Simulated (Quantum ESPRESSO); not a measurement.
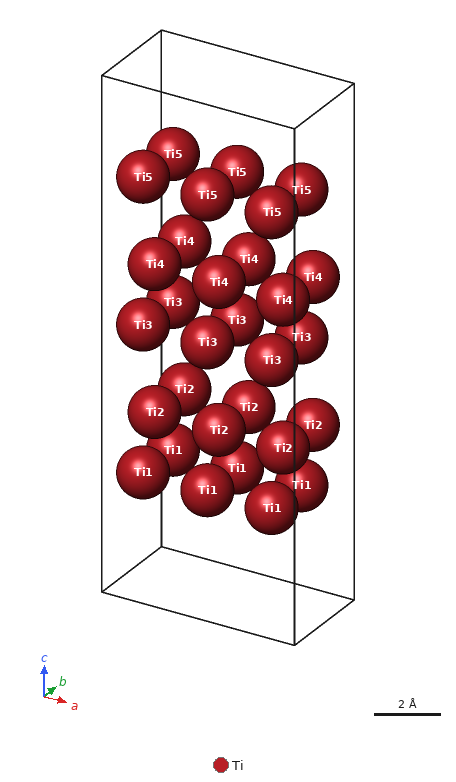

**Figure 1.** The input geometry (spheres-only view of the 3 × 2 repeat of the cell, with the vacuum cut short, seen slightly off an axis; atoms are numbered from 1 in the order of the input).

Ti: workfunction calculation (part 1 of 2)

Ti (slab, 5 atoms in the cell), computed with Kohn-Sham DFT of a periodic cell, PBE, PseudoDojo 0.4.1 SR PBE standard, no spin polarisation (Quantum ESPRESSO 7.5).

The structure derives from an entry of the Crystallography Open Database.

Input
```
&CONTROL
  calculation = 'scf'
  prefix = 'pwscf'
  outdir = './tmp'
  pseudo_dir = './pseudo'
  tprnfor = .true.
  disk_io = 'low'
/
&SYSTEM
  ibrav = 0
  celldm(1) = 8
  nat = 5
  ntyp = 1
  ecutwfc = 67
  ecutrho = 269
  nbnd = 40
  occupations = 'smearing'
  smearing = 'fd'
  degauss = 0.00367493
/
&ELECTRONS
  conv_thr = 5d-09
  electron_maxstep = 150
  mixing_beta = 0.3
  mixing_mode = 'local-TF'
/
ATOMIC_SPECIES
Ti    47.8670 Ti.upf
CELL_PARAMETERS alat
  0.6968360030452   0.0000000000000   0.0000000000000
 -0.3484180015259   0.6034776809107   0.0000000000000
  0.0000000000000   0.0000000000000   5.7570506386724
ATOMIC_POSITIONS crystal
Ti     0.3333333333    0.6666666666    0.3077301822
Ti     0.6666666667    0.3333333334    0.4038650911
Ti     0.3333333333    0.6666666666    0.5000000000
Ti     0.6666666667    0.3333333334    0.5961349089
Ti     0.3333333333    0.6666666666    0.6922698178
K_POINTS automatic
10 10 1 0 0 0
```

File pp_density.in
```
&INPUTPP
  prefix = 'pwscf'
  outdir = './tmp'
  filplot = 'density.dat'
  plot_num = 0
/
&PLOT
  nfile = 1
  filepp(1) = 'density.dat'
  iflag = 3
  output_format = 6
  fileout = 'density.cube'
/
```

File pp_potential.in
```
&INPUTPP
  prefix = 'pwscf'
  outdir = './tmp'
  filplot = 'potential.dat'
  plot_num = 11
/
&PLOT
  nfile = 1
  filepp(1) = 'potential.dat'
  iflag = 3
  output_format = 6
  fileout = 'potential.cube'
/
```

File pp_elf.in
```
&INPUTPP
  prefix = 'pwscf'
  outdir = './tmp'
  filplot = 'elf.dat'
  plot_num = 8
/
&PLOT
  nfile = 1
  filepp(1) = 'elf.dat'
  iflag = 3
  output_format = 6
  fileout = 'elf.cube'
/
```

Command:
```bash
OMP_NUM_THREADS=1 mpirun -n 2 pw.x -nk 2 -in pw.in > pw.out
OMP_NUM_THREADS=1 mpirun -n 1 pp.x -in pp_density.in > pp_density.out
OMP_NUM_THREADS=1 mpirun -n 1 pp.x -in pp_potential.in > pp_potential.out
OMP_NUM_THREADS=1 mpirun -n 1 pp.x -in pp_elf.in > pp_elf.out
```

Output
```
This program is part of the open-source Quantum ESPRESSO suite
     for quantum simulation of materials; please cite
         "P. Giannozzi et al., J. Phys.:Condens. Matter 21 395502 (2009);
         "P. Giannozzi et al., J. Phys.:Condens. Matter 29 465901 (2017);
         "P. Giannozzi et al., J. Chem. Phys. 152 154105 (2020);
          URL
     in publications or presentations arising from this work. More details at

     Message from routine setup:
     using ibrav=0 with symmetry is DISCOURAGED, use correct ibrav instead

     K-points division:     npool     =       2
     Subspace diagonalization in iterative solution of the eigenvalue problem:
     a serial algorithm will be used

     G-vector sticks info
     --------------------
     sticks:   dense  smooth     PW     G-vecs:    dense   smooth      PW
     Sum         583     583    163                92599    92033   14621

     Using Slab Decomposition

     bravais-lattice index     =            0
     lattice parameter (alat)  =       8.0000  a.u.
     unit-cell volume          =    1239.5436 (a.u.)^3
     number of atoms/cell      =            5
     number of atomic types    =            1
     number of electrons       =        60.00
     number of Kohn-Sham states=           40
     kinetic-energy cutoff     =      67.0000  Ry
     charge density cutoff     =     269.0000  Ry
     scf convergence threshold =      5.0E-09
     mixing beta               =       0.3000
     number of iterations used =            8  local-TF  mixing
     Exchange-correlation= PBE
                           (   1   4   3   4   0   0   0)

     celldm(1)=   8.000000  celldm(2)=   0.000000  celldm(3)=   0.000000
     celldm(4)=   0.000000  celldm(5)=   0.000000  celldm(6)=   0.000000

     crystal axes: (cart. coord. in units of alat)
               a(1) = (   0.696836   0.000000   0.000000 )
               a(2) = (  -0.348418   0.603478   0.000000 )
               a(3) = (   0.000000   0.000000   5.757051 )

     reciprocal axes: (cart. coord. in units 2 pi/alat)
               b(1) = (  1.435058  0.828531 -0.000000 )
               b(2) = (  0.000000  1.657062  0.000000 )
               b(3) = (  0.000000 -0.000000  0.173700 )

     PseudoPot. # 1 for Ti read from file:
     Ti.upf
     Pseudo is Norm-conserving + core correction, Zval = 12.0
     Generated using ONCVPSP code by D. R. Hamann
     Using radial grid of 1586 points,  6 beta functions with:
                l(1) =   0
                l(2) =   0
                l(3) =   1
                l(4) =   1
                l(5) =   2
                l(6) =   2

     atomic species   valence    mass     pseudopotential
     Ti               12.00    47.86700     Ti( 1.00)

     12 Sym. Ops. (no inversion) found

   Cartesian axes

     site n.     atom                  positions (alat units)
         1        Ti     tau(   1) = (  -0.0000000   0.4023185   1.7716182  )
         2        Ti     tau(   2) = (   0.3484180   0.2011592   2.3250718  )
         3        Ti     tau(   3) = (  -0.0000000   0.4023185   2.8785253  )
         4        Ti     tau(   4) = (   0.3484180   0.2011592   3.4319789  )
         5        Ti     tau(   5) = (  -0.0000000   0.4023185   3.9854324  )

     number of k points=    14  Fermi-Dirac smearing, width (Ry)=  0.0037
                       cart. coord. in units 2pi/alat
        k(    1) = (   0.0000000   0.0000000   0.0000000), wk =   0.0200000
        k(    2) = (   0.0000000   0.1657062   0.0000000), wk =   0.1200000
        k(    3) = (   0.0000000   0.3314124   0.0000000), wk =   0.1200000
        k(    4) = (   0.0000000   0.4971186   0.0000000), wk =   0.1200000
        k(    5) = (   0.0000000   0.6628248   0.0000000), wk =   0.1200000
        k(    6) = (   0.0000000  -0.8285311   0.0000000), wk =   0.0600000
        k(    7) = (   0.1435058   0.2485593   0.0000000), wk =   0.1200000
        k(    8) = (   0.1435058   0.4142655   0.0000000), wk =   0.2400000
        k(    9) = (   0.1435058   0.5799717   0.0000000), wk =   0.2400000
        k(   10) = (   0.1435058   0.7456780   0.0000000), wk =   0.2400000
        k(   11) = (   0.2870116   0.4971186   0.0000000), wk =   0.1200000
        k(   12) = (   0.2870116   0.6628248   0.0000000), wk =   0.2400000
        k(   13) = (   0.2870116   0.8285311   0.0000000), wk =   0.1200000
        k(   14) = (   0.4305174   0.7456780   0.0000000), wk =   0.1200000

     Dense  grid:    92599 G-vectors     FFT dimensions: (  30,  30, 243)

     Smooth grid:    92033 G-vectors     FFT dimensions: (  30,  30, 240)

     Initial potential from superposition of free atoms

     starting charge      59.9921, renormalised to      60.0000

     negative rho (up, down):  1.612E-04 0.000E+00
     Starting wfcs are   50 randomized atomic wfcs

     Self-consistent Calculation

     iteration #  1     ecut=    67.00 Ry     beta= 0.30
     Davidson diagonalization with overlap
     ethr =  1.00E-02,  avg # of iterations =  3.5

     negative rho (up, down):  1.527E-08 0.000E+00

     total energy              =    -593.40232070 Ry
     estimated scf accuracy    <       7.67317705 Ry

     iteration #  2     ecut=    67.00 Ry     beta= 0.30
     Davidson diagonalization with overlap
     ethr =  1.00E-02,  avg # of iterations =  1.0

     total energy              =    -593.43987746 Ry
     estimated scf accuracy    <       0.96465677 Ry

     iteration #  3     ecut=    67.00 Ry     beta= 0.30
     Davidson diagonalization with overlap
     ethr =  1.61E-03,  avg # of iterations =  1.3

     total energy              =    -593.35785348 Ry
     estimated scf accuracy    <       0.35309836 Ry

     iteration #  4     ecut=    67.00 Ry     beta= 0.30
     Davidson diagonalization with overlap
     ethr =  5.88E-04,  avg # of iterations =  4.3

     total energy              =    -593.39064131 Ry
     estimated scf accuracy    <       0.43012133 Ry

     iteration #  5     ecut=    67.00 Ry     beta= 0.30
     Davidson diagonalization with overlap
     ethr =  5.88E-04,  avg # of iterations =  1.5

     total energy              =    -593.38761031 Ry
     estimated scf accuracy    <       0.19798696 Ry

     iteration #  6     ecut=    67.00 Ry     beta= 0.30
     Davidson diagonalization with overlap
     ethr =  3.30E-04,  avg # of iterations =  2.0

     total energy              =    -593.41968466 Ry
     estimated scf accuracy    <       0.85049074 Ry

     iteration #  7     ecut=    67.00 Ry     beta= 0.30
     Davidson diagonalization with overlap
     ethr =  3.30E-04,  avg # of iterations =  1.0

     total energy              =    -593.41773418 Ry
     estimated scf accuracy    <       0.62696440 Ry

     iteration #  8     ecut=    67.00 Ry     beta= 0.30
     Davidson diagonalization with overlap
     ethr =  3.30E-04,  avg # of iterations =  1.0

     total energy              =    -593.40334947 Ry
     estimated scf accuracy    <       0.57893867 Ry

     iteration #  9     ecut=    67.00 Ry     beta= 0.30
     Davidson diagonalization with overlap
     ethr =  3.30E-04,  avg # of iterations =  1.0

     negative rho (up, down):  1.132E-03 0.000E+00

     total energy              =    -593.39676901 Ry
     estimated scf accuracy    <       0.14871177 Ry

     iteration # 10     ecut=    67.00 Ry     beta= 0.30
     Davidson diagonalization with overlap
     ethr =  2.48E-04,  avg # of iterations =  1.1

     negative rho (up, down):  4.833E-04 0.000E+00

     total energy              =    -593.39993087 Ry
     estimated scf accuracy    <       0.02411646 Ry

     iteration # 11     ecut=    67.00 Ry     beta= 0.30
     Davidson diagonalization with overlap
     ethr =  4.02E-05,  avg # of iterations = 10.3

     negative rho (up, down):  4.739E-03 0.000E+00

     total energy              =    -593.40343096 Ry
     estimated scf accuracy    <       0.00622838 Ry

     iteration # 12     ecut=    67.00 Ry     beta= 0.30
     Davidson diagonalization with overlap
     ethr =  1.04E-05,  avg # of iterations =  7.4

     negative rho (up, down):  4.576E-03 0.000E+00

     total energy              =    -593.40163907 Ry
     estimated scf accuracy    <       0.00947988 Ry

     iteration # 13     ecut=    67.00 Ry     beta= 0.30
     Davidson diagonalization with overlap
     ethr =  1.04E-05,  avg # of iterations =  2.0

     negative rho (up, down):  4.154E-03 0.000E+00

     total energy              =    -593.40191783 Ry
     estimated scf accuracy    <       0.00139868 Ry

     iteration # 14     ecut=    67.00 Ry     beta= 0.30
     Davidson diagonalization with overlap
     ethr =  2.33E-06,  avg # of iterations =  5.0

     negative rho (up, down):  4.055E-03 0.000E+00

     total energy              =    -593.40219276 Ry
     estimated scf accuracy    <       0.00176407 Ry

     iteration # 15     ecut=    67.00 Ry     beta= 0.30
     Davidson diagonalization with overlap
     ethr =  2.33E-06,  avg # of iterations =  1.3

     negative rho (up, down):  1.133E-03 0.000E+00

     total energy              =    -593.40264339 Ry
     estimated scf accuracy    <       0.00180721 Ry

     iteration # 16     ecut=    67.00 Ry     beta= 0.30
     Davidson diagonalization with overlap
     ethr =  2.33E-06,  avg # of iterations =  5.6

     negative rho (up, down):  8.830E-05 0.000E+00

     total energy              =    -593.40101869 Ry
     estimated scf accuracy    <       0.02843482 Ry

     iteration # 17     ecut=    67.00 Ry     beta= 0.30
     Davidson diagonalization with overlap
     ethr =  2.33E-06,  avg # of iterations =  4.7

     negative rho (up, down):  3.499E-04 0.000E+00

     total energy              =    -593.40207080 Ry
     estimated scf accuracy    <       0.00268589 Ry

     iteration # 18     ecut=    67.00 Ry     beta= 0.30
     Davidson diagonalization with overlap
     ethr =  2.33E-06,  avg # of iterations =  1.6

     negative rho (up, down):  1.066E-03 0.000E+00

     total energy              =    -593.40208745 Ry
     estimated scf accuracy    <       0.00056344 Ry

     iteration # 19     ecut=    67.00 Ry     beta= 0.30
     Davidson diagonalization with overlap
     ethr =  9.39E-07,  avg # of iterations =  2.9

     negative rho (up, down):  2.005E-04 0.000E+00

     total energy              =    -593.40215115 Ry
     estimated scf accuracy    <       0.00004186 Ry

     iteration # 20     ecut=    67.00 Ry     beta= 0.30
     Davidson diagonalization with overlap
     ethr =  6.98E-08,  avg # of iterations =  6.2

     negative rho (up, down):  3.316E-05 0.000E+00

     total energy              =    -593.40216550 Ry
     estimated scf accuracy    <       0.00002222 Ry

     iteration # 21     ecut=    67.00 Ry     beta= 0.30
     Davidson diagonalization with overlap
     ethr =  3.70E-08,  avg # of iterations =  2.7

     total energy              =    -593.40217379 Ry
     estimated scf accuracy    <       0.00000489 Ry

     iteration # 22     ecut=    67.00 Ry     beta= 0.30
     Davidson diagonalization with overlap
     ethr =  8.15E-09,  avg # of iterations =  5.6

     total energy              =    -593.40217660 Ry
     estimated scf accuracy    <       0.00001726 Ry

     iteration # 23     ecut=    67.00 Ry     beta= 0.30
     Davidson diagonalization with overlap
     ethr =  8.15E-09,  avg # of iterations =  2.1

     total energy              =    -593.40217908 Ry
     estimated scf accuracy    <       0.00000153 Ry

     iteration # 24     ecut=    67.00 Ry     beta= 0.30
     Davidson diagonalization with overlap
     ethr =  2.55E-09,  avg # of iterations =  4.4

     total energy              =    -593.40217978 Ry
     estimated scf accuracy    <       0.00000059 Ry
```

The Quantum ESPRESSO run behind this took 2.7 min (wall time) on 2 MPI ranks of Arm Neoverse V1. The host was shared with other jobs, which can slow a run.
